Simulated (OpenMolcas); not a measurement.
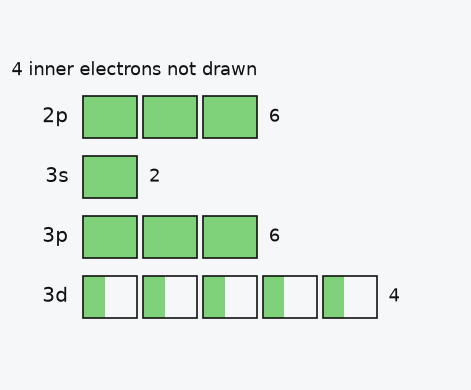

Fig. 1: The outer shells of the leading configuration of the lowest level: a box for each of the 2l + 1 orbitals, shaded by the share of the shell that is filled, with the electron count at the right.

## Fe⁴⁺: multiconfigurational calculation (part 1 of 2)

System: Fe⁴⁺, among 6 point charges of −2 e at 1.93 Å, octahedron (Oh), whose field is part of the energies.
Method: state-averaged CASSCF, active space 4 electrons in the shell 3d, basis ANO-RCC-VTZP, DKH2 scalar Hamiltonian, spin-orbit coupling by RASSI with atomic mean-field integrals (OpenMolcas).

### The program's output (extracts)
```
--- SEWARD ---
Basis set label: FE.ANO-RCC...6S5P3D2F1G.

      Electronic valence basis set:
      ------------------
      Associated Effective Charge  26.000000 au
      Associated Actual Charge     26.000000 au
      Nuclear Model: Point charge

      Shell  nPrim  nBasis  Cartesian Spherical Contaminant
         s      21       6        X
         p      15       5        X
         d      10       3                 X
         f       6       2                 X
         g       4       1                 X
                  Relativistic Douglas-Kroll-Hess integrals:
                    - DKH order of Hamiltonian: 2
                    - DKH order of Properties : 0
                  Atomic mean-field integrals
--- RASSCF ---
Wave function specifications:
      -----------------------------

      Number of closed shell electrons          18
      Number of electrons in active shells       4
      Max number of holes in RAS1 space          0
      Max nr of electrons in RAS3 space          0
      Number of inactive orbitals                9
      Number of active orbitals                  5
      Number of secondary orbitals              45
      Spin quantum number                      2.0
      State symmetry                             1
Orbital specifications:
      -----------------------

      Symmetry species                           1   2
                                                ag  au
      Frozen orbitals                            0   0
      Inactive orbitals                          3   6
      Active orbitals                            5   0
      RAS1 orbitals                              0   0
      RAS2 orbitals                              5   0
      RAS3 orbitals                              0   0
      Secondary orbitals                        22  23
      Deleted orbitals                           0   0
      Number of basis functions                 30  29
      Number of CSFs                             5
      Number of root(s) required                 5
      Iter CI   SX   CI       RASSCF       Energy    max ROT     max BLB   max BLB  Level Ln srch  Step   QN
          iter iter root      energy       change     param      element    value   shift minimum  type update
 Nr of preliminary CI iterations:   1
      Total energies have been shifted. Add                -1000.00 au
        1   1    9    0  -280.07657965    0.00E+00   2.09E-01*   4  10 2 -6.50E-01*  0.35   0.00    SX    NO
        2   1    9    0  -280.63529625   -5.59E-01* -3.32E-02    6  12 2  2.14E-01*  0.73   0.00    SX    NO
        3   1    8    0  -280.66175332   -2.65E-02*  1.12E-02    1  10 2  2.10E-02*  0.67   0.00    SX    NO
        4   1    7    0  -280.66291474   -1.16E-03* -1.18E-03    5  11 2  1.19E-02*  0.69   0.00    SX    NO
        5   1    7    0  -280.66297128   -5.65E-05*  5.38E-04    3  12 2  1.01E-03*  0.68   0.97    QN   YES
        6   1    6    0  -280.66297453   -3.24E-06*  5.87E-05    7  20 1 -1.06E-04*  0.68   1.13    QN   YES
        7   1    5    0  -280.66297459   -6.03E-08*  6.66E-06    6   9 2 -2.52E-05   0.68   1.06    QN   YES
        8   1    4    0  -280.66297459   -8.41E-10  -1.03E-06    4   7 2 -4.56E-06   0.68   1.15    QN   YES
      Convergence after  8 iterations
        9   1    4    0  -280.66297459   -2.36E-11  -1.03E-06    6   9 2 -2.23E-07   0.68   1.15    QN   YES
      Natural orbitals and occupation numbers for root  1
      sym 1:   1.000000   1.000000   0.000000   1.000000   1.000000
      Natural orbitals and occupation numbers for root  2
      sym 1:   1.000000   1.000000   0.000000   1.000000   1.000000
      Natural orbitals and occupation numbers for root  3
      sym 1:   1.000000   1.000000   1.000000   0.000000   1.000000
::    RASSCF root number  1 Total energy:  -1280.66989247
::    RASSCF root number  2 Total energy:  -1280.66989247
::    RASSCF root number  3 Total energy:  -1280.65836267
::    RASSCF root number  4 Total energy:  -1280.65836267
::    RASSCF root number  5 Total energy:  -1280.65836267
--- RASSCF ---
Wave function specifications:
      -----------------------------

      Number of closed shell electrons          18
      Number of electrons in active shells       4
      Max number of holes in RAS1 space          0
      Max nr of electrons in RAS3 space          0
      Number of inactive orbitals                9
      Number of active orbitals                  5
      Number of secondary orbitals              45
      Spin quantum number                      1.0
      State symmetry                             1
Orbital specifications:
      -----------------------

      Symmetry species                           1   2
                                                ag  au
      Frozen orbitals                            0   0
      Inactive orbitals                          3   6
      Active orbitals                            5   0
      RAS1 orbitals                              0   0
      RAS2 orbitals                              5   0
      RAS3 orbitals                              0   0
      Secondary orbitals                        22  23
      Deleted orbitals                           0   0
      Number of basis functions                 30  29
      Number of CSFs                            45
      Number of root(s) required                45
      Iter CI   SX   CI       RASSCF       Energy    max ROT     max BLB   max BLB  Level Ln srch  Step   QN
          iter iter root      energy       change     param      element    value   shift minimum  type update
 Nr of preliminary CI iterations:   1
      Total energies have been shifted. Add                -1000.00 au
        1   1    7    0  -280.47614185    0.00E+00  -8.74E-03    4  12 1 -1.70E-02*  0.68   0.00    SX    NO
        2   1    7    0  -280.47716844   -1.03E-03*  9.87E-04    5  10 2 -1.27E-02*  0.66   0.00    SX    NO
        3   1    7    0  -280.47723229   -6.39E-05* -5.53E-04    4  12 1 -1.06E-03*  0.66   0.00    SX    NO
        4   1    6    0  -280.47723661   -4.32E-06* -6.75E-05    5  10 2 -8.24E-04*  0.66   0.00    SX    NO
        5   1    5    0  -280.47723691   -3.05E-07* -4.79E-05    5  10 2 -7.17E-05   0.66   1.16    QN   YES
        6   1    4    0  -280.47723694   -2.41E-08*  1.40E-06    2  10 2  3.20E-06   0.66   0.98    QN   YES
        7   1    3    0  -280.47723694   -3.32E-11   1.54E-07    5  13 2 -1.01E-06   0.66   1.11    QN   YES
      Convergence after  7 iterations
        8   1    3    0  -280.47723694   -9.09E-13   1.54E-07    5  13 2 -1.35E-07   0.66   1.11    QN   YES
      Natural orbitals and occupation numbers for root  1
      sym 1:   1.505222   0.341743   0.995389   0.994834   0.162812
      Natural orbitals and occupation numbers for root  2
      sym 1:   1.001732   0.183015   1.512899   0.987263   0.315091
      Natural orbitals and occupation numbers for root  3
      sym 1:   1.001555   0.987454   0.183021   1.512886   0.315084
::    RASSCF root number  1 Total energy:  -1280.55191611
::    RASSCF root number  2 Total energy:  -1280.55191611
::    RASSCF root number  3 Total energy:  -1280.55191611
::    RASSCF root number  4 Total energy:  -1280.54679238
::    RASSCF root number  5 Total energy:  -1280.54679238
::    RASSCF root number  6 Total energy:  -1280.54081267
::    RASSCF root number  7 Total energy:  -1280.54081267
::    RASSCF root number  8 Total energy:  -1280.54081267
::    RASSCF root number  9 Total energy:  -1280.53996776
::    RASSCF root number 10 Total energy:  -1280.53996776
::    RASSCF root number 11 Total energy:  -1280.53996776
::    RASSCF root number 12 Total energy:  -1280.52958817
::    RASSCF root number 13 Total energy:  -1280.52958817
::    RASSCF root number 14 Total energy:  -1280.52958817
::    RASSCF root number 15 Total energy:  -1280.52862718
::    RASSCF root number 16 Total energy:  -1280.52336394
::    RASSCF root number 17 Total energy:  -1280.52336394
::    RASSCF root number 18 Total energy:  -1280.52336394
::    RASSCF root number 19 Total energy:  -1280.51732793
::    RASSCF root number 20 Total energy:  -1280.51364644
::    RASSCF root number 21 Total energy:  -1280.51364644
::    RASSCF root number 22 Total energy:  -1280.51364644
::    RASSCF root number 23 Total energy:  -1280.51109685
::    RASSCF root number 24 Total energy:  -1280.51109685
::    RASSCF root number 25 Total energy:  -1280.51070426
::    RASSCF root number 26 Total energy:  -1280.51070426
::    RASSCF root number 27 Total energy:  -1280.51070426
::    RASSCF root number 28 Total energy:  -1280.50232654
::    RASSCF root number 29 Total energy:  -1280.50232654
::    RASSCF root number 30 Total energy:  -1280.50232654
--- RASSCF ---
Wave function specifications:
      -----------------------------

      Number of closed shell electrons          18
      Number of electrons in active shells       4
      Max number of holes in RAS1 space          0
      Max nr of electrons in RAS3 space          0
      Number of inactive orbitals                9
      Number of active orbitals                  5
      Number of secondary orbitals              45
      Spin quantum number                      0.0
      State symmetry                             1
Orbital specifications:
      -----------------------

      Symmetry species                           1   2
                                                ag  au
      Frozen orbitals                            0   0
      Inactive orbitals                          3   6
      Active orbitals                            5   0
      RAS1 orbitals                              0   0
      RAS2 orbitals                              5   0
      RAS3 orbitals                              0   0
      Secondary orbitals                        22  23
      Deleted orbitals                           0   0
      Number of basis functions                 30  29
      Number of CSFs                            50
      Number of root(s) required                50
      Iter CI   SX   CI       RASSCF       Energy    max ROT     max BLB   max BLB  Level Ln srch  Step   QN
          iter iter root      energy       change     param      element    value   shift minimum  type update
 Nr of preliminary CI iterations:   1
      Total energies have been shifted. Add                -1000.00 au
        1   1    6    0  -280.38491376    0.00E+00  -4.43E-03    4  12 1 -8.54E-03*  0.66   0.00    SX    NO
        2   1    7    0  -280.38516797   -2.54E-04*  4.96E-04    5  10 2 -6.36E-03*  0.65   0.00    SX    NO
        3   1    6    0  -280.38518403   -1.61E-05* -2.94E-04    4  12 1 -5.51E-04*  0.65   0.00    SX    NO
        4   1    5    0  -280.38518512   -1.09E-06* -3.41E-05    5  10 2 -4.16E-04*  0.65   0.00    SX    NO
        5   1    5    0  -280.38518519   -7.68E-08*  2.58E-05    4  12 1 -3.80E-05   0.65   1.13    QN   YES
        6   1    3    0  -280.38518520   -6.01E-09   4.72E-07    5  13 2 -1.98E-06   0.65   0.99    QN   YES
      Convergence after  6 iterations
        7   1    3    0  -280.38518520   -3.41E-12   4.72E-07    5  13 2 -5.19E-07   0.65   0.99    QN   YES
      Natural orbitals and occupation numbers for root  1
      sym 1:   1.399030   0.347051   0.268529   0.965212   1.020178
      Natural orbitals and occupation numbers for root  2
      sym 1:   0.857250   0.268529   0.347051   1.291068   1.236103
      Natural orbitals and occupation numbers for root  3
      sym 1:   1.479969   0.454471   0.074577   1.005362   0.985621
::    RASSCF root number  1 Total energy:  -1280.49184359
::    RASSCF root number  2 Total energy:  -1280.49184359
::    RASSCF root number  3 Total energy:  -1280.49152547
::    RASSCF root number  4 Total energy:  -1280.49152547
::    RASSCF root number  5 Total energy:  -1280.49152547
::    RASSCF root number  6 Total energy:  -1280.48629617
::    RASSCF root number  7 Total energy:  -1280.48211860
::    RASSCF root number  8 Total energy:  -1280.48211860
::    RASSCF root number  9 Total energy:  -1280.48211860
::    RASSCF root number 10 Total energy:  -1280.48146895
::    RASSCF root number 11 Total energy:  -1280.48046470
::    RASSCF root number 12 Total energy:  -1280.48046470
::    RASSCF root number 13 Total energy:  -1280.48046470
::    RASSCF root number 14 Total energy:  -1280.47413520
::    RASSCF root number 15 Total energy:  -1280.47413520
::    RASSCF root number 16 Total energy:  -1280.47413520
::    RASSCF root number 17 Total energy:  -1280.46828494
::    RASSCF root number 18 Total energy:  -1280.46828494
::    RASSCF root number 19 Total energy:  -1280.45998372
::    RASSCF root number 20 Total energy:  -1280.45998372
::    RASSCF root number 21 Total energy:  -1280.45998372
::    RASSCF root number 22 Total energy:  -1280.45715066
::    RASSCF root number 23 Total energy:  -1280.43419765
::    RASSCF root number 24 Total energy:  -1280.43246651
::    RASSCF root number 25 Total energy:  -1280.43246651
::    RASSCF root number 26 Total energy:  -1280.41851800
::    RASSCF root number 27 Total energy:  -1280.41851800
::    RASSCF root number 28 Total energy:  -1280.41851800
::    RASSCF root number 29 Total energy:  -1280.38772291
::    RASSCF root number 30 Total energy:  -1280.38772291
--- RASSI ---
SPIN-FREE ENERGIES:
  (Shifted by EMIN (a.u.) =      -1280.6698924652)

 SF State       Relative EMIN(au)   Rel lowest level(eV)    D:o, cm**(-1)      L_eff

     1             0.0000000000        0.0000000000              0.0000         2.0
     2             0.0000000000        0.0000000000              0.0000         2.0
     3             0.0115297980        0.3137417855           2530.4982         2.0
     4             0.0115297980        0.3137417855           2530.4982         2.0
     5             0.0115297980        0.3137417855           2530.4982         2.0
     6             0.1179763539        3.2103001335          25892.8168         4.7
     7             0.1179763539        3.2103001335          25892.8168         4.7
     8             0.1179763539        3.2103001335          25892.8168         4.7
     9             0.1231000857        3.3497239793          27017.3459         5.0
    10             0.1231000857        3.3497239793          27017.3459         5.0
    11             0.1290797921        3.5124400791          28329.7398         4.8
    12             0.1290797921        3.5124400791          28329.7398         4.8
    13             0.1290797921        3.5124400791          28329.7398         4.8
    14             0.1299247022        3.5354312542          28515.1761         4.2
    15             0.1299247022        3.5354312542          28515.1761         4.2
    16             0.1299247022        3.5354312542          28515.1761         4.2
    17             0.1403042961        3.8178743940          30793.2337         3.4
    18             0.1403042961        3.8178743940          30793.2337         3.4
    19             0.1403042961        3.8178743940          30793.2337         3.4
    20             0.1412652815        3.8440241388          31004.1456         3.0
    21             0.1465285250        3.9872442887          32159.2940         3.4
    22             0.1465285250        3.9872442887          32159.2940         3.4
    23             0.1465285250        3.9872442887          32159.2940         3.4
    24             0.1525645323        4.1514924153          33484.0445         4.0
    25             0.1562460298        4.2516710668          34292.0398         3.1
    26             0.1562460298        4.2516710668          34292.0398         3.1
    27             0.1562460298        4.2516710668          34292.0398         3.1
    28             0.1587956175        4.3210488809          34851.6096         4.0
    29             0.1587956175        4.3210488809          34851.6096         4.0
    30             0.1591882076        4.3317318036          34937.7732         3.7
    31             0.1591882076        4.3317318036          34937.7732         3.7
    32             0.1591882076        4.3317318036          34937.7732         3.7
    33             0.1675659219        4.5597010230          36776.4689         4.0
    34             0.1675659219        4.5597010230          36776.4689         4.0
    35             0.1675659219        4.5597010230          36776.4689         4.0
    51             0.1780488715        4.8449566134          39077.2104         5.9
    52             0.1780488715        4.8449566134          39077.2104         5.9
    53             0.1783669987        4.8536132945          39147.0313         5.6
    54             0.1783669987        4.8536132945          39147.0313         5.6
    55             0.1783669987        4.8536132945          39147.0313         5.6
Eigenvalues of complex Hamiltonian:
   -----------------------------------
  (Shifted by EMIN (a.u.) =      -1280.6698924652)

 SO State       Relative EMIN(au)   Rel lowest level(eV)    D:o, cm**(-1)     J-value

     1            -0.0010863728        0.0000000000              0.0000         1.7
     2            -0.0008064950        0.0076158633             61.4261         1.4
     3            -0.0008064950        0.0076158633             61.4261         2.1
     4            -0.0008064950        0.0076158633             61.4261         2.1
     5            -0.0005161594        0.0155162957            125.1474         2.0
     6            -0.0005161594        0.0155162957            125.1474         2.2
     7            -0.0003095350        0.0211388336            170.4962         2.3
     8            -0.0003095350        0.0211388336            170.4962         2.3
     9            -0.0003095350        0.0211388336            170.4962         2.2
    10            -0.0000887155        0.0271476372            218.9605         2.4
    11             0.0102571596        0.3086732416           2489.6176         1.7
    12             0.0102571596        0.3086732416           2489.6176         2.1
    13             0.0102571596        0.3086732416           2489.6176         2.1
    14             0.0105305732        0.3161132050           2549.6249         2.1
    15             0.0105305732        0.3161132050           2549.6249         2.3
    16             0.0105305732        0.3161132050           2549.6249         2.1
    17             0.0109378991        0.3271971064           2639.0226         2.5
    18             0.0122399705        0.3626282730           2924.7943         2.2
    19             0.0122399705        0.3626282730           2924.7943         3.0
    20             0.0122399705        0.3626282730           2924.7943         3.0
    21             0.0123673368        0.3660940887           2952.7480         2.6
    22             0.0123673368        0.3660940887           2952.7480         3.0
    23             0.0133369308        0.3924780833           3165.5492         2.9
    24             0.0133369308        0.3924780833           3165.5492         3.4
    25             0.0133369308        0.3924780833           3165.5492         2.9
    26             0.1170874144        3.2156725671          25936.1484         3.8
    27             0.1170874144        3.2156725671          25936.1484         3.2
    28             0.1170874144        3.2156725671          25936.1484         3.2
    29             0.1173409178        3.2225707459          25991.7859         4.0
    30             0.1173409178        3.2225707459          25991.7859         3.0
    31             0.1180249212        3.2411834255          26141.9073         4.2
    32             0.1180262335        3.2412191368          26142.1954         4.0
    33             0.1180262335        3.2412191368          26142.1954         4.2
    34             0.1180262335        3.2412191368          26142.1954         4.2
    35             0.1227668018        3.3702165699          27182.6298         4.3
    36             0.1227668018        3.3702165699          27182.6298         4.3
    37             0.1227668018        3.3702165699          27182.6298         3.4
    38             0.1228934896        3.3736639207          27210.4346         4.9
    39             0.1228934896        3.3736639207          27210.4346         3.8
    40             0.1228934896        3.3736639207          27210.4346         3.8
    41             0.1258320480        3.4536261685          27855.3736         2.9
```

(Continued in part 2.) Outcome of the run: converged.

The OpenMolcas run behind this needed 22 s of wall time on one thread of Arm Neoverse V1. Launch command: `OMP_NUM_THREADS=1 MOLCAS_MEM=1689 MOLCAS_PROJECT=a pymolcas a.inp > a.log`. The host was shared with other jobs, which can slow a run.
